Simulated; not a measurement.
# Geometry relaxation, with input and output: Ge$_{5}$H$_{2}$ (part 1 of 3)

The run: geometry relaxation of Ge$_{5}$H$_{2}$ (slab, 28 atoms in the cell). Method and program: DFT PBE, scalar-relativistic, plane waves, PAW, no spin polarisation.

The structure derives from an entry of the Crystallography Open Database. The input holds or restrains some coordinates. Forces given for the steps count only the free coordinates.

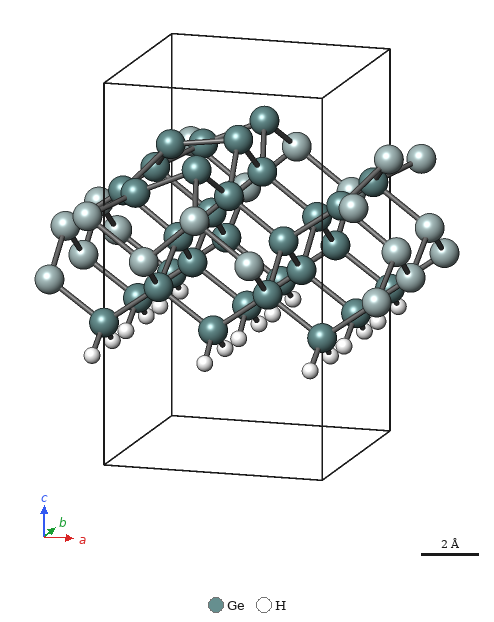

Fig. 1: The starting structure (ball-and-stick view of the cell of the calculation, with the vacuum cut short, seen slightly off an axis; neighbours outside the cell are drawn fainter). An atom can appear more than once, as a periodic image.

Key numbers:

| quantity | value |
| --- | --- |
| outcome | converged under the restraints of the input |
| electrons treated | 288 |
| free energy | −86020.1459 eV |
| work function, top face | 4.55 eV |
| work function, bottom face | 4.60 eV |
| Fermi energy | 0.003 eV |
| gap on the k-point mesh | none (metallic) |
| final volume | 1295.57 Å³ |
| work function (upper face) | 4.55 eV |
| largest force (length of the vector) at the end, held atoms and coordinates included | 0.761 eV/Å |
| hardware | 4 threads of Arm Neoverse V1, 24 GiB of memory available, shared host |
| wall time | 8.2 min (CPU time 29 min) |
| peak memory | 3.5 GiB |

Remarks:

The program warns: the exchange-correlation potential is rough where the density is thin.

The input:
```yaml
crystal:
  lattice:
    - [8.1473826809, 0.0, 0.0]
    - [0.0, 8.1473826809, 0.0]
    - [0.0, 0.0, 19.5175094652]
  atoms:
    - { symbol: Ge, position: [0.5, 0.5, 0.2513865784] }
    - { symbol: Ge, position: [0.5, 0.0, 0.2513865784] }
    - { symbol: Ge, position: [0.0, 0.5, 0.2513865784] }
    - { symbol: Ge, position: [0.0, 0.0, 0.2513865784] }
    - { symbol: Ge, position: [0.75, 0.5, 0.3251801834] }
    - { symbol: Ge, position: [0.75, 0.0, 0.3251801834] }
    - { symbol: Ge, position: [0.25, 0.5, 0.3251801834] }
    - { symbol: Ge, position: [0.25, 0.0, 0.3251801834] }
    - { symbol: Ge, position: [0.7445346555, 0.7466264301, 0.4020736932] }
    - { symbol: Ge, position: [0.7445346555, 0.2533735699, 0.4020736932] }
    - { symbol: Ge, position: [0.2614084308, 0.7447223727, 0.3963304176] }
    - { symbol: Ge, position: [0.2614084308, 0.2552776273, 0.3963304176] }
    - { symbol: Ge, position: [0.0055432387, 0.7378269598, 0.4753228196] }
    - { symbol: Ge, position: [0.0055432387, 0.2621730403, 0.4753228196] }
    - { symbol: Ge, position: [0.493650532, 0.7462085508, 0.479441994] }
    - { symbol: Ge, position: [0.493650532, 0.2537914492, 0.479441994] }
    - { symbol: Ge, position: [0.1439096035, 0.0, 0.4989637774] }
    - { symbol: Ge, position: [0.1504032247, 0.5, 0.5443076775] }
    - { symbol: Ge, position: [0.4245111949, 0.0, 0.5498919746] }
    - { symbol: Ge, position: [0.4602630719, 0.5, 0.5614357069] }
    - { symbol: H, position: [0.5083944213, 0.650208335, 0.2033868863] }
    - { symbol: H, position: [0.5083944213, 0.349791665, 0.2033868863] }
    - { symbol: H, position: [0.5083944213, 0.150208335, 0.2033868863] }
    - { symbol: H, position: [0.5083944213, -0.150208335, 0.2033868863] }
    - { symbol: H, position: [-0.0083944213, 0.349791665, 0.2033868863] }
    - { symbol: H, position: [-0.0083944213, 0.650208335, 0.2033868863] }
    - { symbol: H, position: [-0.0083944213, -0.150208335, 0.2033868863] }
    - { symbol: H, position: [-0.0083944213, 0.150208335, 0.2033868863] }
basis:
  ecutwfc: 420
kpoints:
  mp_grid: { grid: [3, 3, 1] }
hamiltonian:
  xc: pbe
scf:
  occupations: { method: gaussian, width: 0.05 }
output:
  forces: true
  eigenvalues: true
  write_density: true
  write_potential: true
  elf: true
  volumetric_format: npy
relax:
  adjacent_minimum: "off"
  f_tol: 0.03
  max_steps: 30
  constraints:
    - { sites: [0, 1, 2, 3, 4, 5, 6, 7, 20, 21, 22, 23, 24, 25, 26, 27] }
    - { sites: [16, 17], fix: z }
efield:
  axis: 3
  dipole_correction: true
  ramp_width: 0.04
```

Run as:
```bash
dft run input.yaml --threads 4 --pin off --max-ram 12288MiB --backend cpu --events-out ev --progress --plain --runs-dir out
```

What the program printed:
```
Engine: dft, aarch64-unknown-linux-gnu
Pseudopotentials: kind: paw
Pseudopotential: Ge, paw, valence charge 14, recommended cutoff 420 eV (normal), Ge.paw
Pseudopotential: H, paw, valence charge 1, recommended cutoff 420 eV (normal), H.paw
Functional definition: PBE
  parameter kappa = 0.804
  parameter beta = 0.06672455060314922
  exchange = pbe_x(kappa = kappa, mu = beta*pi^2/3)
  correlation = pbe_c(beta = beta)
Crystal: 28 atoms, lattice volume = 1295.569 Å³
Basis set: ecut = 420 eV, 25345 PW (Γ), exchange–correlation on 120×120×270 points (8 copies of the dense FFT grid, shifted against one another)
Bands: 173, of which v1, the nominal top of the filled ones, is band 144 counted from 1 (143 counted from 0)
Symmetry: 2 space group operations
Space group: Pm (ITA 6), of the structure as read, at distance tolerance 1.1e-4 Å
k-points: 4 of 9 (time reversal used)
Non-local potential: Ge, projectors of the file, l = 0: 2, l = 1: 2, l = 2: 3, l = 3: 1
Non-local potential: H, projectors of the file, l = 0: 2, l = 1: 1
PAW form: soft (Blöchl's): semilocal exchange-correlation on the pseudo side does not see the compensation charge
PAW one-centre angular grid: Ge, 590 points (default); XC on 64 Gauss nodes
PAW one-centre angular grid: H, 110 points (default); XC on 64 Gauss nodes
Initial density: superposition of atomic densities (neutral atoms: chi_scale 0, normalization atom), corrected by the library's trained network
Initial wavefunctions: pseudopotential atomic-orbital guess
Functional: x = pbe(κ = 0.804, μ = 0.2195149727645171), c = pbe(β = 0.06672455060314922)
SCF iter   1: F=—  HF=-86020.107730 eV  |F-HF|=—  |Δ(HF+E_count)|=         —  Δρ=3.60e-3  dr2=9.15e-1  ethr=1.77e-3  p=-0.078 e·Å  D=-1.09e-2 V/Å  ΔV_dip=0.21 eV  dr2_dipole=1.62e-1  V_vac-E_F(+/−)=4.71/4.50 eV  ⟨swp⟩=6.0  Hψ=2483  notcnv=0  defer=39
efield: sawtooth ramp at fractional position 0.8624 (placed from the atoms, in the widest stretch of the axis that holds none; the zero of the levels goes with the place), width 0.0400; the density the first Hamiltonian is built on has a dipole p = -0.078 e·Å; the dipole correction subtracts the counter field D = -1.09e-2 V/Å, which shifts the + side's vacuum level by +0.21 eV against the − side's; the planar-averaged density in the ramp window peaks in size at 4.9e-5 e/Å³
preconditioner: auto → LDOS  [insulator: Δε(μ)=0.146 eV  Ē_g=21.535 eV  σ=0.050 eV  W_gap=0.96  n_scr=200 (ndim 8)  ℏωp=17.5 eV  f_vac=0.564  D(μ)=0.84/eV (n_scr^D=2)  ε∞_Penn≈1.7  β→1.0]
SCF iter   2: F=—  HF=-86020.037971 eV  |F-HF|=—  |Δ(HF+E_count)|=   6.98e-2  Δρ=2.08e-3  dr2=5.27e-1  ethr=3.18e-4  p=0.073 e·Å  D=1.02e-2 V/Å  ΔV_dip=-0.20 eV  dr2_dipole=1.87e-1  V_vac-E_F(+/−)=4.56/4.76 eV  ⟨swp⟩=3.0  Hψ=949  notcnv=0  defer=89
SCF iter   3: F=—  HF=-86019.973275 eV  |F-HF|=—  |Δ(HF+E_count)|=   6.47e-2  Δρ=9.94e-4  dr2=5.77e-2  ethr=1.83e-4  p=-0.043 e·Å  D=-6.01e-3 V/Å  ΔV_dip=0.12 eV  dr2_dipole=7.26e-3  V_vac-E_F(+/−)=4.70/4.58 eV  ⟨swp⟩=3.0  Hψ=769  notcnv=0  defer=89
SCF iter   4: F=—  HF=-86019.967280 eV  |F-HF|=—  |Δ(HF+E_count)|=   5.99e-3  Δρ=3.61e-4  dr2=4.22e-3  ethr=2.00e-5  p=-0.027 e·Å  D=-3.81e-3 V/Å  ΔV_dip=0.07 eV  dr2_dipole=8.31e-9  V_vac-E_F(+/−)=4.70/4.62 eV  ⟨swp⟩=2.0  Hψ=827  notcnv=0  defer=89
SCF iter   5: F=—  HF=-86019.967018 eV  |F-HF|=—  |Δ(HF+E_count)|=   2.62e-4  Δρ=1.29e-4  dr2=6.68e-4  ethr=1.47e-6  p=-0.030 e·Å  D=-4.22e-3 V/Å  ΔV_dip=0.08 eV  dr2_dipole=2.02e-5  V_vac-E_F(+/−)=4.69/4.61 eV  ⟨swp⟩=2.0  Hψ=1200  notcnv=0  defer=89
SCF iter   6: F=—  HF=-86019.967002 eV  |F-HF|=—  |Δ(HF+E_count)|=   1.61e-5  Δρ=5.18e-5  dr2=1.17e-4  ethr=2.32e-7  p=-0.029 e·Å  D=-4.09e-3 V/Å  ΔV_dip=0.08 eV  dr2_dipole=1.08e-5  V_vac-E_F(+/−)=4.70/4.62 eV  ⟨swp⟩=2.0  Hψ=1180  notcnv=0  defer=89
SCF iter   7: F=-86019.966997 eV  HF=-86019.967001 eV  |F-HF|=4.07e-6  |Δ(HF+E_count)|=   8.27e-7  Δρ=1.82e-5  dr2=9.94e-6  ethr=7.81e-9  p=-0.030 e·Å  D=-4.18e-3 V/Å  ΔV_dip=0.08 eV  dr2_dipole=1.48e-7  V_vac-E_F(+/−)=4.70/4.62 eV  ⟨swp⟩=17.2  Hψ=6424  notcnv=0
SCF 1 converged in 7 iterations: F = -86019.966997 eV  dr2 = 9.94e-6
  greatest PAW one-centre occupation: 0.998 electrons in one spin orbital (limit 2), on the Ge atom at site 16 (counted from 0), in its partial waves of l = 2
relax step   1: F+E_penalty+E_count = -86019.96699709 eV  Δ(F+E_penalty+E_count) = +0.000e0 eV  max|allowed force component| = 5.222e-1 eV/Å  Δτ_max = 0.0000 Å  (7 SCF iters, dr2 threshold 2.25e-5 eV, accepted)
Initial density: handed on by an earlier stage of this run
Initial wavefunctions: those handed on with the density
iter 1 solved again at ethr=1.18e-5 eV; its pass at ethr=3.10e-3 eV (dr2=3.40e-2 eV) is discarded
SCF iter   1: F=—  HF=-86020.016395 eV  |F-HF|=—  |Δ(HF+E_count)|=         —  Δρ=1.47e-3  dr2=3.57e-2  ethr=1.18e-5  p=-0.030 e·Å  D=-4.19e-3 V/Å  ΔV_dip=0.08 eV  dr2_dipole=3.72e-5  V_vac-E_F(+/−)=4.67/4.58 eV  ⟨swp⟩=2.0  Hψ=1812  notcnv=0  defer=93
efield: sawtooth ramp at fractional position 0.8624 (handed on by an earlier solve), width 0.0400; the density the first Hamiltonian is built on has a dipole p = -0.030 e·Å; the dipole correction subtracts the counter field D = -4.19e-3 V/Å, which shifts the + side's vacuum level by +0.08 eV against the − side's; the planar-averaged density in the ramp window peaks in size at 1.7e-5 e/Å³
preconditioner: auto → LDOS  [insulator: Δε(μ)=0.104 eV  Ē_g=21.524 eV  σ=0.050 eV  W_gap=0.64  n_scr=200 (ndim 8)  ℏωp=17.5 eV  f_vac=0.563  D(μ)=7.72/eV (n_scr^D=26)  ε∞_Penn≈1.7  β→1.0]
SCF iter   2: F=—  HF=-86020.012653 eV  |F-HF|=—  |Δ(HF+E_count)|=   3.74e-3  Δρ=5.10e-4  dr2=6.51e-3  ethr=1.18e-5  p=-0.023 e·Å  D=-3.26e-3 V/Å  ΔV_dip=0.06 eV  dr2_dipole=1.10e-7  V_vac-E_F(+/−)=4.65/4.58 eV  ⟨swp⟩=2.0  Hψ=1176  notcnv=0  defer=93
SCF iter   3: F=—  HF=-86020.012077 eV  |F-HF|=—  |Δ(HF+E_count)|=   5.77e-4  Δρ=2.72e-4  dr2=3.69e-3  ethr=2.26e-6  p=-0.026 e·Å  D=-3.58e-3 V/Å  ΔV_dip=0.07 eV  dr2_dipole=6.96e-5  V_vac-E_F(+/−)=4.66/4.59 eV  ⟨swp⟩=2.0  Hψ=1179  notcnv=0  defer=93
SCF iter   4: F=—  HF=-86020.011566 eV  |F-HF|=—  |Δ(HF+E_count)|=   5.11e-4  Δρ=1.40e-4  dr2=8.05e-4  ethr=1.28e-6  p=-0.026 e·Å  D=-3.69e-3 V/Å  ΔV_dip=0.07 eV  dr2_dipole=1.29e-5  V_vac-E_F(+/−)=4.66/4.59 eV  ⟨swp⟩=2.0  Hψ=735  notcnv=0  defer=93
SCF iter   5: F=—  HF=-86020.011451 eV  |F-HF|=—  |Δ(HF+E_count)|=   1.15e-4  Δρ=5.86e-5  dr2=1.91e-4  ethr=2.80e-7  p=-0.026 e·Å  D=-3.70e-3 V/Å  ΔV_dip=0.07 eV  dr2_dipole=8.30e-7  V_vac-E_F(+/−)=4.66/4.59 eV  ⟨swp⟩=2.0  Hψ=1180  notcnv=0  defer=93
SCF iter   6: F=-86020.011415 eV  HF=-86020.011420 eV  |F-HF|=5.21e-6  |Δ(HF+E_count)|=   3.16e-5  Δρ=1.75e-5  dr2=1.04e-5  ethr=5.92e-9  p=-0.026 e·Å  D=-3.70e-3 V/Å  ΔV_dip=0.07 eV  dr2_dipole=4.96e-7  V_vac-E_F(+/−)=4.66/4.59 eV  ⟨swp⟩=17.0  Hψ=6229  notcnv=0
SCF 2 converged in 6 iterations: F = -86020.011415 eV  dr2 = 1.04e-5
relax step   2: F+E_penalty+E_count = -86020.01141451 eV  Δ(F+E_penalty+E_count) = -4.442e-2 eV  max|allowed force component| = 1.029e-1 eV/Å  Δτ_max = 0.0610 Å  (6 SCF iters, dr2 threshold 1.70e-5 eV, accepted)
[... from here on the SCF iterations and repeated set-up lines of each step are left out, up to the last step ...]
SCF 3 converged in 7 iterations: F = -86020.018132 eV  dr2 = 5.38e-8
relax step   3: F+E_penalty+E_count = -86020.01813150 eV  Δ(F+E_penalty+E_count) = -6.717e-3 eV  max|allowed force component| = 5.624e-2 eV/Å  Δτ_max = 0.0358 Å  (7 SCF iters, accepted)
SCF 4 converged in 7 iterations: F = -86020.022413 eV  dr2 = 8.82e-8
relax step   4: F+E_penalty+E_count = -86020.02241348 eV  Δ(F+E_penalty+E_count) = -4.282e-3 eV  max|allowed force component| = 4.005e-2 eV/Å  Δτ_max = 0.0474 Å  (7 SCF iters, accepted)
SCF 5 converged in 8 iterations: F = -86020.024802 eV  dr2 = 3.69e-8
relax step   5: F+E_penalty+E_count = -86020.02480153 eV  Δ(F+E_penalty+E_count) = -2.388e-3 eV  max|allowed force component| = 5.363e-2 eV/Å  Δτ_max = 0.0426 Å  (8 SCF iters, accepted)
SCF 6 converged in 10 iterations: F = -86020.036845 eV  dr2 = 3.16e-7
relax step   6: F+E_penalty+E_count = -86020.03684518 eV  Δ(F+E_penalty+E_count) = -1.204e-2 eV  max|allowed force component| = 2.319e-1 eV/Å  Δτ_max = 0.1221 Å  (10 SCF iters, dr2 threshold 1.46e-6 eV, accepted)
SCF 7 converged in 10 iterations: F = -86020.081649 eV  dr2 = 1.81e-5
relax step   7: F+E_penalty+E_count = -86020.08164927 eV  Δ(F+E_penalty+E_count) = -4.480e-2 eV  max|allowed force component| = 2.155e-1 eV/Å  Δτ_max = 0.1905 Å  (10 SCF iters, dr2 threshold 5.38e-5 eV, accepted)
SCF 8 converged in 9 iterations: F = -86020.126395 eV  dr2 = 3.21e-5
relax step   8: F+E_penalty+E_count = -86020.12639521 eV  Δ(F+E_penalty+E_count) = -4.475e-2 eV  max|allowed force component| = 1.878e-1 eV/Å  Δτ_max = 0.1932 Å  (9 SCF iters, dr2 threshold 4.01e-5 eV, accepted)
SCF 9 converged in 9 iterations: F = -86020.139373 eV  dr2 = 1.32e-5
relax step   9: F+E_penalty+E_count = -86020.13937341 eV  Δ(F+E_penalty+E_count) = -1.298e-2 eV  max|allowed force component| = 1.416e-1 eV/Å  Δτ_max = 0.1933 Å  (9 SCF iters, dr2 threshold 2.68e-5 eV, accepted)
SCF 10 converged in 9 iterations: F = -86020.089634 eV  dr2 = 2.28e-6
relax step  10: F+E_penalty+E_count = -86020.08963413 eV  Δ(F+E_penalty+E_count) = +4.974e-2 eV  max|allowed force component| = 4.625e-1 eV/Å  Δτ_max = 0.1274 Å  (9 SCF iters, dr2 threshold 1.14e-5 eV, rejected (line search))
SCF iter   1: F=—  HF=-86020.147400 eV  |F-HF|=—  |Δ(HF+E_count)|=         —  Δρ=1.71e-3  dr2=2.51e-2  ethr=1.12e-4  p=0.019 e·Å  D=2.69e-3 V/Å  ΔV_dip=-0.05 eV  dr2_dipole=3.82e-5  V_vac-E_F(+/−)=4.54/4.60 eV  ⟨swp⟩=4.8  Hψ=1189  notcnv=0  defer=92
efield: sawtooth ramp at fractional position 0.8624 (handed on by an earlier solve), width 0.0400; the density the first Hamiltonian is built on has a dipole p = 0.019 e·Å; the dipole correction subtracts the counter field D = 2.69e-3 V/Å, which shifts the + side's vacuum level by -0.05 eV against the − side's; the planar-averaged density in the ramp window peaks in size at 7.0e-6 e/Å³
preconditioner: auto → LDOS  [insulator: Δε(μ)=0.062 eV  Ē_g=21.604 eV  σ=0.050 eV  W_gap=0.59  n_scr=200 (ndim 8)  ℏωp=17.5 eV  f_vac=0.571  D(μ)=11.23/eV (n_scr^D=46)  ε∞_Penn≈1.7  β→1.0]
SCF iter   2: F=—  HF=-86020.146937 eV  |F-HF|=—  |Δ(HF+E_count)|=   4.63e-4  Δρ=4.47e-4  dr2=6.60e-3  ethr=8.72e-6  p=0.015 e·Å  D=2.06e-3 V/Å  ΔV_dip=-0.04 eV  dr2_dipole=1.25e-4  V_vac-E_F(+/−)=4.56/4.60 eV  ⟨swp⟩=2.0  Hψ=1134  notcnv=0  defer=92
SCF iter   3: F=—  HF=-86020.146013 eV  |F-HF|=—  |Δ(HF+E_count)|=   9.24e-4  Δρ=2.62e-4  dr2=1.92e-3  ethr=2.29e-6  p=0.018 e·Å  D=2.49e-3 V/Å  ΔV_dip=-0.05 eV  dr2_dipole=2.98e-6  V_vac-E_F(+/−)=4.55/4.60 eV  ⟨swp⟩=2.0  Hψ=947  notcnv=0  defer=92
SCF iter   4: F=—  HF=-86020.145727 eV  |F-HF|=—  |Δ(HF+E_count)|=   2.86e-4  Δρ=1.46e-4  dr2=7.59e-4  ethr=6.67e-7  p=0.017 e·Å  D=2.41e-3 V/Å  ΔV_dip=-0.05 eV  dr2_dipole=4.44e-7  V_vac-E_F(+/−)=4.55/4.60 eV  ⟨swp⟩=2.0  Hψ=1004  notcnv=0  defer=92
SCF iter   5: F=—  HF=-86020.145674 eV  |F-HF|=—  |Δ(HF+E_count)|=   5.34e-5  Δρ=1.01e-4  dr2=4.20e-4  ethr=2.63e-7  p=0.017 e·Å  D=2.35e-3 V/Å  ΔV_dip=-0.05 eV  dr2_dipole=2.65e-6  V_vac-E_F(+/−)=4.55/4.60 eV  ⟨swp⟩=2.0  Hψ=982  notcnv=0  defer=92
SCF iter   6: F=—  HF=-86020.145635 eV  |F-HF|=—  |Δ(HF+E_count)|=   3.89e-5  Δρ=6.26e-5  dr2=1.69e-4  ethr=1.46e-7  p=0.017 e·Å  D=2.37e-3 V/Å  ΔV_dip=-0.05 eV  dr2_dipole=5.78e-6  V_vac-E_F(+/−)=4.55/4.60 eV  ⟨swp⟩=2.0  Hψ=729  notcnv=0  defer=92
SCF iter   7: F=—  HF=-86020.145630 eV  |F-HF|=—  |Δ(HF+E_count)|=   4.39e-6  Δρ=4.07e-5  dr2=8.99e-5  ethr=5.87e-8  p=0.017 e·Å  D=2.32e-3 V/Å  ΔV_dip=-0.05 eV  dr2_dipole=9.04e-6  V_vac-E_F(+/−)=4.55/4.60 eV  ⟨swp⟩=2.0  Hψ=810  notcnv=0  defer=92
SCF iter   8: F=—  HF=-86020.145922 eV  |F-HF|=—  |Δ(HF+E_count)|=   2.91e-4  Δρ=2.45e-5  dr2=3.47e-5  ethr=3.12e-8  p=0.016 e·Å  D=2.30e-3 V/Å  ΔV_dip=-0.04 eV  dr2_dipole=5.76e-6  V_vac-E_F(+/−)=4.55/4.60 eV  ⟨swp⟩=2.0  Hψ=810  notcnv=0  defer=92
SCF iter   9: F=—  HF=-86020.145918 eV  |F-HF|=—  |Δ(HF+E_count)|=   3.38e-6  Δρ=1.44e-5  dr2=1.31e-5  ethr=1.20e-8  p=0.016 e·Å  D=2.26e-3 V/Å  ΔV_dip=-0.04 eV  dr2_dipole=1.97e-6  V_vac-E_F(+/−)=4.55/4.60 eV  ⟨swp⟩=2.0  Hψ=698  notcnv=0  defer=92
SCF iter  10: F=—  HF=-86020.145918 eV  |F-HF|=—  |Δ(HF+E_count)|=   1.30e-7  Δρ=7.71e-6  dr2=3.14e-6  ethr=4.56e-9  p=0.016 e·Å  D=2.24e-3 V/Å  ΔV_dip=-0.04 eV  dr2_dipole=2.59e-7  V_vac-E_F(+/−)=4.55/4.60 eV  ⟨swp⟩=2.0  Hψ=729  notcnv=0  defer=92
SCF iter  11: F=—  HF=-86020.145918 eV  |F-HF|=—  |Δ(HF+E_count)|=   3.19e-7  Δρ=3.53e-6  dr2=5.11e-7  ethr=1.09e-9  p=0.016 e·Å  D=2.23e-3 V/Å  ΔV_dip=-0.04 eV  dr2_dipole=2.95e-8  V_vac-E_F(+/−)=4.55/4.60 eV  ⟨swp⟩=2.0  Hψ=996  notcnv=0  defer=92
SCF iter  12: F=-86020.145918 eV  HF=-86020.145918 eV  |F-HF|=9.93e-8  |Δ(HF+E_count)|=   8.00e-9  Δρ=1.52e-6  dr2=5.33e-8  ethr=3.47e-11  p=0.016 e·Å  D=2.23e-3 V/Å  ΔV_dip=-0.04 eV  dr2_dipole=3.41e-10  V_vac-E_F(+/−)=4.55/4.60 eV  ⟨swp⟩=14.2  Hψ=4880  notcnv=0
SCF 11 converged in 12 iterations: F = -86020.145918 eV  dr2 = 5.33e-8
relax step  11: F+E_penalty+E_count = -86020.14591798 eV  Δ(F+E_penalty+E_count) = -6.545e-3 eV  max|allowed force component| = 2.511e-2 eV/Å  Δτ_max = 0.0612 Å  (12 SCF iters, accepted)
```
